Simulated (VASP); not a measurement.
# Band-edge properties of CdTe, part 6 of 7

The runs below take CdTe at its given cell and follow the band edges through several levels. The start is a cell from a database of measured crystal structures.

VASP 6.6.1, plane waves and PAW; the level of theory is named at each step.

So far, least gap on mesh and path (eV): step 3 (bands on a dense mesh, PBEsol) 0.759; step 5 (bands with spin-orbit coupling, PBEsol, spin-orbit coupling) 0.488; step 8 (bands on the mesh of the strain series, PBEsol) 0.759; step 10 (bands of the strained cell, strain hydrostatic -0.5 %, PBEsol) 0.804.

The database entry behind the starting cell differs from later determinations by our own check (an axis about 1.1 % short against later determinations), so it need not match the best structure at ambient conditions.

## Step 12: Bands of the strained cell, strain hydrostatic 0.5 %

Level of this step: PBEsol; plane waves and PAW (Cd, Te) (VASP).

File INCAR:

```
SYSTEM = CdTe
PREC = Accurate
ENCUT = 400
EDIFF = 1E-06
NELM = 100
ISMEAR = 0
SIGMA = 0.02
LREAL = .FALSE.
ALGO = Normal
GGA = PS
NBANDS = 21
LORBIT = 11
LWAVE = .FALSE.
LCHARG = .FALSE.
KPAR = 4
ISIF = 2
```

File POSCAR:

```
CdTe
1.0
    0.0000000000      3.2210250000      3.2210250000
    3.2210250000      0.0000000000      3.2210250000
    3.2210250000      3.2210250000      0.0000000000
Cd Te
1 1
Direct
    0.0000000000      0.0000000000      0.0000000000
    0.7500000000      0.7500000000      0.7500000000
```

File KPOINTS:

```
Automatic mesh
0
Gamma
8 8 8
0 0 0
```

File KPOINTS_OPT:

```
Line mode
16
Line-mode
Reciprocal
  0.00000000   0.00000000   0.00000000 GAMMA
  0.50000000   0.00000000   0.50000000 X

  0.50000000   0.00000000   0.50000000 X
  0.50000000   0.25000000   0.75000000 W

  0.50000000   0.25000000   0.75000000 W
  0.37500000   0.37500000   0.75000000 K

  0.37500000   0.37500000   0.75000000 K
  0.00000000   0.00000000   0.00000000 GAMMA

  0.00000000   0.00000000   0.00000000 GAMMA
  0.50000000   0.50000000   0.50000000 L

  0.50000000   0.50000000   0.50000000 L
  0.62500000   0.25000000   0.62500000 U

  0.62500000   0.25000000   0.62500000 U
  0.50000000   0.25000000   0.75000000 W

  0.50000000   0.25000000   0.75000000 W
  0.50000000   0.50000000   0.50000000 L

  0.50000000   0.50000000   0.50000000 L
  0.37500000   0.37500000   0.75000000 K

  0.62500000   0.25000000   0.62500000 U
  0.50000000   0.00000000   0.50000000 X
```

Potentials, in the order of the species: Cd and Te (PBE family, release 64).

Run with:

```
> mpirun -np 4 vasp_std
```

What it wrote:

```text
[... set-up lines as in an earlier step ...]
 entering main loop
       N       E                     dE             d eps       ncg     rms          rms(c)
DAV:   1     0.863319633978E+02    0.86332E+02   -0.69965E+03  1282   0.600E+02
DAV:   2    -0.248049624814E+01   -0.88812E+02   -0.84181E+02  1388   0.178E+02
DAV:   3    -0.570771427641E+01   -0.32272E+01   -0.32131E+01  1456   0.341E+01
DAV:   4    -0.573845215604E+01   -0.30738E-01   -0.30735E-01  1619   0.296E+00
[...]
DAV:  11    -0.548198219324E+01   -0.17714E-04   -0.42868E-05  1339   0.389E-02    0.444E-02
DAV:  12    -0.548198105770E+01    0.11355E-05   -0.27286E-06  1378   0.122E-02    0.228E-02
DAV:  13    -0.548198078538E+01    0.27233E-06   -0.91089E-07  1192   0.426E-03
   1 F= -.54819808E+01 E0= -.54819808E+01  d E =-.663888E-28
 Start KPOINTS_OPT (optional k-point list driver)
k-point batch [1-29\160]
       N       E                     dE             ncg
DAV:   1     0.666028150548E+03   -0.10060E+05     1258
DAV:   2    -0.200116601868E+04   -0.26672E+04     1398
DAV:   3    -0.210218083518E+04   -0.10101E+03     1433
DAV:   4    -0.210307018920E+04   -0.88935E+00     1579
DAV:   5    -0.210307702213E+04   -0.68329E-02     1514
DAV:   6    -0.210307719263E+04   -0.17051E-03     1510
DAV:   7    -0.210307719804E+04   -0.54069E-05     1323
DAV:   8    -0.210307719821E+04   -0.17246E-06     1027
[...]
k-point batch [146-160\160]
       N       E                     dE             ncg
DAV:   1     0.682233748189E+04   -0.74863E+04      662
DAV:   2     0.547704654820E+04   -0.13453E+04      708
DAV:   3     0.542911019983E+04   -0.47936E+02      807
DAV:   4     0.542868620751E+04   -0.42399E+00      844
DAV:   5     0.542868442250E+04   -0.17850E-02      787
DAV:   6     0.542868438554E+04   -0.36957E-04      786
DAV:   7     0.542868438453E+04   -0.10046E-05      688
DAV:   8     0.542868438449E+04   -0.41502E-07      512
```

It took 20 s on 4 MPI ranks of Intel Xeon Platinum 8488C (Sapphire Rapids), shared host; peak memory 0.76 GiB.

OUTCAR, selected parts (step 12):

```text
  Total        0.3455164      0.3455164      0.3455164      0.0000000      0.0000000      0.0000000
  in kB        8.2826047      8.2826047      8.2826047      0.0000000      0.0000000      0.0000000
  external PRESSURE =       8.2826047 kB  Pullay stress =       0.0000000 kB

 POSITION                                       TOTAL-FORCE (eV/Angst)
 -----------------------------------------------------------------------------------
      0.00000      0.00000      0.00000        -0.000000     -0.000000     -0.000000
      4.83154      4.83154      4.83154         0.000000      0.000000      0.000000
 -----------------------------------------------------------------------------------
    total drift:                                0.000001      0.000001      0.000001

  FREE ENERGIE OF THE ION-ELECTRON SYSTEM (eV)
  ---------------------------------------------------
  free  energy   TOTEN  =        -5.4819807854 eV

  energy  without entropy=       -5.4819807854  energy(sigma->0) =       -5.48198079

[... 2 parts as in an earlier step ...]

[... 1 further part left out ...]
[key lines of the parts left out:]
E-fermi :   2.5268
```

The electronic bands at the labelled points (eV, zero at the valence-band top; v1 is the highest filled band, c1 the lowest empty one):

```tsv
point	v4	v3	v2	v1	c1	c2	c3	c4
Γ	-8.04	0.00	0.00	0.00	0.71	4.53	4.53	4.53
X	-7.54	-4.44	-1.95	-1.95	2.45	2.59	8.82	9.16
W	-7.45	-4.32	-2.43	-2.31	4.28	4.58	5.50	6.18
K	-7.49	-4.34	-2.68	-1.62	2.79	4.47	7.28	7.45
Γ	-8.04	0.00	0.00	0.00	0.71	4.53	4.53	4.53
L	-7.68	-4.58	-0.81	-0.81	1.75	5.12	5.12	6.94
U	-7.49	-4.34	-2.68	-1.62	2.79	4.47	7.28	7.45
W	-7.45	-4.32	-2.43	-2.31	4.28	4.58	5.50	6.18
L	-7.68	-4.58	-0.81	-0.81	1.75	5.12	5.12	6.94
K	-7.49	-4.34	-2.68	-1.62	2.79	4.47	7.28	7.45
jump to U	-7.49	-4.34	-2.68	-1.62	2.79	4.47	7.28	7.45
X	-7.54	-4.44	-1.95	-1.95	2.45	2.59	8.82	9.16
```

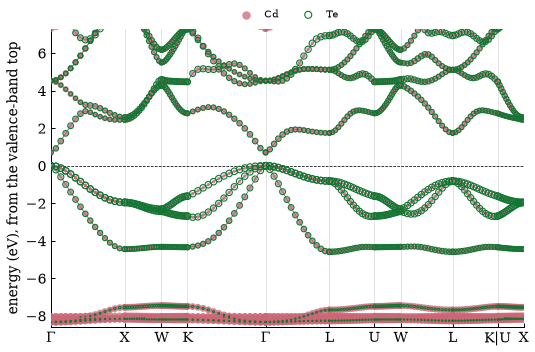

Electronic bands along the path; dots are coloured as in the legend, and their area grows with the weight.

Between step 8 and this run (strain hydrostatic 0.5 %) the value for the least gap on mesh and path moves from 0.759 eV to 0.714 eV.

## Step 13: Strained cell, atoms relaxed, strain along x -0.5 %

Changes to INCAR since step 12:

```diff
@@ -10,3 +10,3 @@
 GGA = PS
-NBANDS = 21
+NBANDS = 15
 LORBIT = 11
@@ -15,2 +15,5 @@
 KPAR = 4
+IBRION = 2
+NSW = 30
 ISIF = 2
+EDIFFG = -0.003
```

File POSCAR:

```
CdTe
1.0
    0.0000000000      3.2050000000      3.2050000000
    3.1889750000      0.0000000000      3.2050000000
    3.1889750000      3.2050000000      0.0000000000
Cd Te
1 1
Direct
    0.0000000000      0.0000000000      0.0000000000
    0.7500000000      0.7500000000      0.7500000000
```

KPOINTS is that of step 12.

Run with:

```
> mpirun -np 4 vasp_std
```

What it wrote:

```text
[... set-up lines as in an earlier step ...]
 entering main loop
       N       E                     dE             d eps       ncg     rms          rms(c)
DAV:   1     0.887493817724E+02    0.88749E+02   -0.73516E+03  1778   0.851E+02
DAV:   2    -0.264358942632E+01   -0.91393E+02   -0.87734E+02  2071   0.232E+02
DAV:   3    -0.569662703490E+01   -0.30530E+01   -0.30491E+01  2176   0.450E+01
DAV:   4    -0.572549422078E+01   -0.28867E-01   -0.28866E-01  2654   0.367E+00
[...]
DAV:  11    -0.546859869129E+01   -0.21623E-04   -0.47119E-05  2030   0.459E-02    0.418E-02
DAV:  12    -0.546859651997E+01    0.21713E-05   -0.43305E-06  2085   0.159E-02    0.210E-02
DAV:  13    -0.546859635725E+01    0.16272E-06   -0.48441E-07  1396   0.377E-03
   1 F= -.54685964E+01 E0= -.54685964E+01  d E =-.546860E+01
[...]
reached required accuracy - stopping structural energy minimisation
```

Run time: 8.2 s. Hardware: 4 MPI ranks; peak memory 0.73 GiB; 30 s of CPU time.

From OUTCAR (step 13):

```text
  Total        0.7579721      0.7267182      0.7267182      0.0000000      0.0000000      0.0000000
  in kB       18.5364527     17.7721278     17.7721278      0.0000000      0.0000000      0.0000000
  external PRESSURE =      18.0269028 kB  Pullay stress =       0.0000000 kB

 POSITION                                       TOTAL-FORCE (eV/Angst)
 -----------------------------------------------------------------------------------
      0.00000      0.00000      0.00000        -0.000000     -0.000000     -0.000000
      4.78346      4.80750      4.80750         0.000000      0.000000      0.000000
 -----------------------------------------------------------------------------------
    total drift:                                0.000001      0.000001      0.000001

  FREE ENERGIE OF THE ION-ELECTRON SYSTEM (eV)
  ---------------------------------------------------
  free  energy   TOTEN  =        -5.4685963572 eV

  energy  without entropy=       -5.4685963572  energy(sigma->0) =       -5.46859636

[... 1 part as in an earlier step ...]

[... 3 further parts left out ...]
[key lines of the parts left out:]
E-fermi :   2.6603
```

The run keeps the 8 symmetry operations of its start, so it cannot find a distortion of lower symmetry.

The forces vanish from the start, and no atom moves.

## Step 14: Bands of the strained cell, strain along x -0.5 %

Changes to INCAR since step 13:

```diff
@@ -10,3 +10,3 @@
 GGA = PS
-NBANDS = 15
+NBANDS = 21
 LORBIT = 11
@@ -15,5 +15,2 @@
 KPAR = 4
-IBRION = 2
-NSW = 30
 ISIF = 2
-EDIFFG = -0.003
```

POSCAR is that of step 13.

KPOINTS is that of step 13.

File KPOINTS_OPT:

```
Line mode
16
Line-mode
Reciprocal
  0.00000000   0.00000000   0.00000000 GAMMA
  0.50000000   0.00000000   0.50000000 X

  0.50000000   0.00000000   0.50000000 X
  0.75251888   0.25251888   0.50000000 Y

  0.75251888   0.25251888   0.50000000 Y
  0.75251888   0.37625944   0.37625944 S

  0.75251888   0.37625944   0.37625944 S
  0.00000000   0.00000000   0.00000000 GAMMA

  0.00000000   0.00000000   0.00000000 GAMMA
  0.00000000  -0.50000000  -0.50000000 Z

  0.00000000  -0.50000000  -0.50000000 Z
  0.24748112  -0.37625944  -0.37625944 S1

  0.24748112  -0.37625944  -0.37625944 S1
  0.50000000   0.00000000   0.00000000 N

  0.50000000   0.00000000   0.00000000 N
  0.50000000  -0.25000000   0.25000000 P

  0.50000000  -0.25000000   0.25000000 P
  0.24748112  -0.50000000  -0.25251888 Y1

  0.24748112  -0.50000000  -0.25251888 Y1
  0.00000000  -0.50000000  -0.50000000 Z

  0.50000000   0.00000000   0.50000000 X
  0.50000000  -0.25000000   0.25000000 P
```

Run with:

```
> mpirun -np 4 vasp_std
```

What it wrote:

```text
[... set-up lines as in an earlier step ...]
 entering main loop
       N       E                     dE             d eps       ncg     rms          rms(c)
DAV:   1     0.901031714895E+02    0.90103E+02   -0.71096E+03  2566   0.607E+02
DAV:   2    -0.226896858937E+01   -0.92372E+02   -0.87432E+02  2836   0.180E+02
DAV:   3    -0.569465430268E+01   -0.34257E+01   -0.34112E+01  3010   0.350E+01
DAV:   4    -0.572536377066E+01   -0.30709E-01   -0.30706E-01  3141   0.303E+00
[...]
DAV:  11    -0.546859753092E+01   -0.16678E-04   -0.40126E-05  2747   0.394E-02    0.411E-02
DAV:  12    -0.546859638378E+01    0.11471E-05   -0.24906E-06  2818   0.126E-02    0.216E-02
DAV:  13    -0.546859611834E+01    0.26544E-06   -0.12378E-06  2515   0.532E-03
   1 F= -.54685961E+01 E0= -.54685961E+01  d E =-.950821E-16
 Start KPOINTS_OPT (optional k-point list driver)
k-point batch [1-59\176]
       N       E                     dE             ncg
DAV:   1     0.135084829766E+04   -0.23662E+05     2566
DAV:   2    -0.403278266340E+04   -0.53836E+04     2850
DAV:   3    -0.422675464387E+04   -0.19397E+03     3022
DAV:   4    -0.422843729165E+04   -0.16826E+01     3202
DAV:   5    -0.422845100479E+04   -0.13713E-01     3065
DAV:   6    -0.422845136724E+04   -0.36245E-03     3029
DAV:   7    -0.422845137882E+04   -0.11581E-04     2840
DAV:   8    -0.422845137917E+04   -0.35332E-06     2025
[...]
k-point batch [119-176\176]
       N       E                     dE             ncg
DAV:   1     0.163352279437E+04   -0.28352E+05     2556
DAV:   2    -0.357612574084E+04   -0.52096E+04     2794
DAV:   3    -0.375852656753E+04   -0.18240E+03     3030
DAV:   4    -0.376013428104E+04   -0.16077E+01     3224
DAV:   5    -0.376014493207E+04   -0.10651E-01     3006
DAV:   6    -0.376014520038E+04   -0.26832E-03     3006
DAV:   7    -0.376014520847E+04   -0.80898E-05     2631
DAV:   8    -0.376014520874E+04   -0.26194E-06     2074
```

It took 24 s on 4 MPI ranks; peak memory 0.89 GiB.

OUTCAR, selected parts (step 14):

```text
  Total        0.7560270      0.7247888      0.7247888      0.0000000      0.0000000     -0.0000000
  in kB       18.4888853     17.7249453     17.7249453      0.0000000      0.0000000     -0.0000000
  external PRESSURE =      17.9795919 kB  Pullay stress =       0.0000000 kB

 POSITION                                       TOTAL-FORCE (eV/Angst)
 -----------------------------------------------------------------------------------
      0.00000      0.00000      0.00000        -0.000000      0.000000     -0.000000
      4.78346      4.80750      4.80750         0.000000      0.000000      0.000000
 -----------------------------------------------------------------------------------
    total drift:                                0.000001      0.000001      0.000001

  FREE ENERGIE OF THE ION-ELECTRON SYSTEM (eV)
  ---------------------------------------------------
  free  energy   TOTEN  =        -5.4685961183 eV

  energy  without entropy=       -5.4685961183  energy(sigma->0) =       -5.46859612

[... 1 part as in an earlier step ...]

[... 2 further parts left out ...]
[key lines of the parts left out:]
E-fermi :   2.6802
```

The run ends at a pressure of 1.80 GPa.

## Step 15: Strained cell, atoms relaxed, strain along x 0.5 %

Changes to INCAR since step 14:

```diff
@@ -10,3 +10,3 @@
 GGA = PS
-NBANDS = 21
+NBANDS = 15
 LORBIT = 11
@@ -15,2 +15,5 @@
 KPAR = 4
+IBRION = 2
+NSW = 30
 ISIF = 2
+EDIFFG = -0.003
```

File POSCAR:

```
CdTe
1.0
    0.0000000000      3.2050000000      3.2050000000
    3.2210250000      0.0000000000      3.2050000000
    3.2210250000      3.2050000000      0.0000000000
Cd Te
1 1
Direct
    0.0000000000      0.0000000000      0.0000000000
    0.7500000000      0.7500000000      0.7500000000
```

KPOINTS is that of step 14.

Run with:

```
> mpirun -np 4 vasp_std
```

What it wrote:

```text
[... set-up lines as in an earlier step ...]
 entering main loop
       N       E                     dE             d eps       ncg     rms          rms(c)
DAV:   1     0.866235856573E+02    0.86624E+02   -0.73861E+03  1794   0.849E+02
DAV:   2    -0.267830778587E+01   -0.89302E+02   -0.85499E+02  2078   0.228E+02
DAV:   3    -0.570512593237E+01   -0.30268E+01   -0.30220E+01  2239   0.445E+01
DAV:   4    -0.573294851854E+01   -0.27823E-01   -0.27821E-01  2660   0.364E+00
[...]
DAV:  11    -0.547630308855E+01   -0.22196E-04   -0.47183E-05  2086   0.443E-02    0.407E-02
DAV:  12    -0.547630094527E+01    0.21433E-05   -0.42701E-06  2050   0.154E-02    0.206E-02
DAV:  13    -0.547630079312E+01    0.15215E-06   -0.47437E-07  1438   0.377E-03
   1 F= -.54763008E+01 E0= -.54763008E+01  d E =-.547630E+01
[...]
reached required accuracy - stopping structural energy minimisation
```

It took 8 s on 4 MPI ranks; peak memory 0.75 GiB; 30 s of CPU time.

From OUTCAR (step 15):

```text
  Total        0.5172002      0.5503438      0.5503438      0.0000000      0.0000000     -0.0000000
  in kB       12.5224439     13.3249172     13.3249172      0.0000000      0.0000000     -0.0000000
  external PRESSURE =      13.0574261 kB  Pullay stress =       0.0000000 kB

 POSITION                                       TOTAL-FORCE (eV/Angst)
 -----------------------------------------------------------------------------------
      0.00000      0.00000      0.00000         0.000000      0.000000      0.000000
      4.83154      4.80750      4.80750        -0.000000     -0.000000     -0.000000
 -----------------------------------------------------------------------------------
    total drift:                                0.000001      0.000001      0.000001

  FREE ENERGIE OF THE ION-ELECTRON SYSTEM (eV)
  ---------------------------------------------------
  free  energy   TOTEN  =        -5.4763007931 eV

  energy  without entropy=       -5.4763007931  energy(sigma->0) =       -5.47630079

[... 2 parts as in an earlier step ...]

[... 2 further parts left out ...]
[key lines of the parts left out:]
E-fermi :   2.5824
```

The forces vanish from the start, and no atom moves.

## Step 16: Bands of the strained cell, strain along x 0.5 %

Changes to INCAR since step 15:

```diff
@@ -10,3 +10,3 @@
 GGA = PS
-NBANDS = 15
+NBANDS = 21
 LORBIT = 11
@@ -15,5 +15,2 @@
 KPAR = 4
-IBRION = 2
-NSW = 30
 ISIF = 2
-EDIFFG = -0.003
```

POSCAR is that of step 15.

KPOINTS is that of step 15.

File KPOINTS_OPT:

```
Line mode
16
Line-mode
Reciprocal
  0.00000000   0.00000000   0.00000000 GAMMA
 -0.50000000  -0.50000000   0.00000000 X

 -0.50000000  -0.50000000   0.00000000 X
 -0.74751863  -0.50000000  -0.24751863 Y

 -0.74751863  -0.50000000  -0.24751863 Y
 -0.74751863  -0.37375931  -0.37375931 S

 -0.74751863  -0.37375931  -0.37375931 S
  0.00000000   0.00000000   0.00000000 GAMMA

  0.00000000   0.00000000   0.00000000 GAMMA
  0.00000000   0.50000000   0.50000000 Z

  0.00000000   0.50000000   0.50000000 Z
 -0.25248137   0.37375931   0.37375931 S1

 -0.25248137   0.37375931   0.37375931 S1
 -0.50000000   0.00000000   0.00000000 N

 -0.50000000   0.00000000   0.00000000 N
 -0.50000000  -0.25000000   0.25000000 P

 -0.50000000  -0.25000000   0.25000000 P
 -0.25248137   0.24751863   0.50000000 Y1

 -0.25248137   0.24751863   0.50000000 Y1
  0.00000000   0.50000000   0.50000000 Z

 -0.50000000  -0.50000000   0.00000000 X
 -0.50000000  -0.25000000   0.25000000 P
```

Run with:

```
> mpirun -np 4 vasp_std
```

What it wrote:

```text
[... set-up lines as in an earlier step ...]
 entering main loop
       N       E                     dE             d eps       ncg     rms          rms(c)
DAV:   1     0.884440618779E+02    0.88444E+02   -0.69205E+03  2582   0.596E+02
DAV:   2    -0.236683370850E+01   -0.90811E+02   -0.86240E+02  2850   0.180E+02
DAV:   3    -0.570239957521E+01   -0.33356E+01   -0.33204E+01  2967   0.349E+01
DAV:   4    -0.573272965179E+01   -0.30330E-01   -0.30326E-01  3160   0.299E+00
[...]
DAV:  11    -0.547630197453E+01   -0.17130E-04   -0.41647E-05  2770   0.394E-02    0.428E-02
DAV:  12    -0.547630084843E+01    0.11261E-05   -0.26096E-06  2798   0.125E-02    0.223E-02
DAV:  13    -0.547630057420E+01    0.27422E-06   -0.10644E-06  2494   0.481E-03
   1 F= -.54763006E+01 E0= -.54763006E+01  d E =-.164280E-17
 Start KPOINTS_OPT (optional k-point list driver)
k-point batch [1-59\176]
       N       E                     dE             ncg
DAV:   1     0.119412586368E+04   -0.23015E+05     2566
DAV:   2    -0.409888943884E+04   -0.52930E+04     2819
DAV:   3    -0.429036545663E+04   -0.19148E+03     3033
DAV:   4    -0.429201828302E+04   -0.16528E+01     3200
DAV:   5    -0.429203420905E+04   -0.15926E-01     3074
DAV:   6    -0.429203465589E+04   -0.44683E-03     3059
DAV:   7    -0.429203467068E+04   -0.14791E-04     2778
DAV:   8    -0.429203467114E+04   -0.46352E-06     2043
[...]
k-point batch [119-176\176]
       N       E                     dE             ncg
DAV:   1     0.156449943315E+04   -0.28237E+05     2516
DAV:   2    -0.367049032115E+04   -0.52350E+04     2739
DAV:   3    -0.385866469982E+04   -0.18817E+03     2992
DAV:   4    -0.386036188011E+04   -0.16972E+01     3282
DAV:   5    -0.386036858399E+04   -0.67039E-02     2981
DAV:   6    -0.386036872064E+04   -0.13665E-03     3073
DAV:   7    -0.386036872420E+04   -0.35614E-05     2631
DAV:   8    -0.386036872435E+04   -0.14328E-06     2087
```

Elapsed: 25 s, on 4 MPI ranks; peak memory 0.88 GiB; 95 s of CPU time.

From OUTCAR (step 16):

```text
  Total        0.5152787      0.5484113      0.5484113      0.0000000      0.0000000      0.0000000
  in kB       12.4759218     13.2781270     13.2781270      0.0000000      0.0000000      0.0000000
  external PRESSURE =      13.0107253 kB  Pullay stress =       0.0000000 kB

  FREE ENERGIE OF THE ION-ELECTRON SYSTEM (eV)
  ---------------------------------------------------
  free  energy   TOTEN  =        -5.4763005742 eV

  energy  without entropy=       -5.4763005742  energy(sigma->0) =       -5.47630057

[... 3 parts as in an earlier step ...]

[... 1 further part left out ...]
[key lines of the parts left out:]
E-fermi :   2.5885
```

Electronic bands along the path, in eV, zero at the valence-band top; v1 is the highest filled band, c1 the lowest empty one:

```tsv
point	v4	v3	v2	v1	c1	c2	c3	c4
Γ	-8.08	-0.02	0.00	0.00	0.74	4.52	4.52	4.52
X	-7.56	-4.49	-2.00	-1.99	2.41	2.57	8.88	9.19
Y	-7.47	-4.37	-2.48	-2.36	4.32	4.58	5.53	6.18
S	-7.51	-4.40	-2.74	-1.63	2.80	4.53	7.28	7.45
Γ	-8.08	-0.02	0.00	0.00	0.74	4.52	4.52	4.52
Z	-7.57	-4.51	-1.98	-1.98	2.43	2.61	8.85	9.21
S1	-7.51	-4.40	-2.74	-1.63	2.80	4.53	7.28	7.45
N	-7.71	-4.65	-0.85	-0.82	1.75	5.09	5.13	6.94
P	-7.47	-4.37	-2.48	-2.36	4.29	4.55	5.47	6.14
Y1	-7.47	-4.37	-2.48	-2.36	4.32	4.58	5.53	6.18
Z	-7.57	-4.51	-1.98	-1.98	2.43	2.61	8.85	9.21
jump to X	-7.56	-4.49	-2.00	-1.99	2.41	2.57	8.88	9.19
P	-7.47	-4.37	-2.48	-2.36	4.29	4.55	5.47	6.14
```

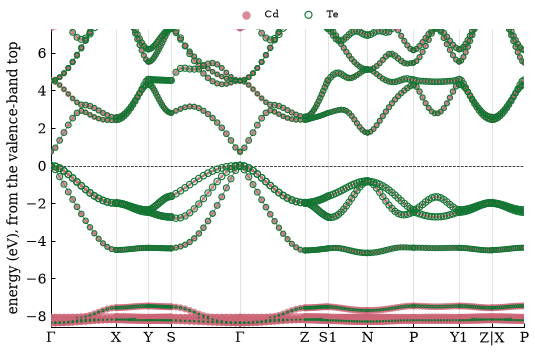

Electronic bands along the path; dots are coloured as in the legend, and their area grows with the weight.

For the least gap on mesh and path, step 8 gave 0.759 eV; this run, with strain along x 0.5 %, gives 0.738 eV.

## Step 17: Deformation of the gap

This step: gap under strain, PBEsol; plane waves and PAW (VASP 6.6.1).

The slopes are differences of the gaps above.

No new run; the numbers come from the runs before.

Linear strain along the axis, or along all three; slopes differ where strain splits an edge or moves it to another point. Gap under strain:

```tsv
strain	gap at -0.5 % (eV)	gap unstrained (eV)	gap at +0.5 % (eV)	slope under compression (eV per unit strain)	slope under tension (eV per unit strain)
hydrostatic	0.8045	0.7591	0.7141	-9.08	-9
along x	0.7627	0.7591	0.7383	-0.72	-4.16
```

(Part 6 of 7 ends here.)

[Lines on the potential files, build, host, timing and source positions are cut from VASP's logs without a mark.]

[Logs are printed without paths, hosts, clocks, repeated set-up lines and the standing remarks that a program may print on its own settings, such as how far it seeks lower states.]

[Hosts, paths, dates, database ids (printed as entryN), source tags and the programs' standing remarks are cut or masked in the printed files.]

[In band tables of VASP the shares of atoms and orbitals are scaled to a sum of 1 inside the atoms' spheres.]
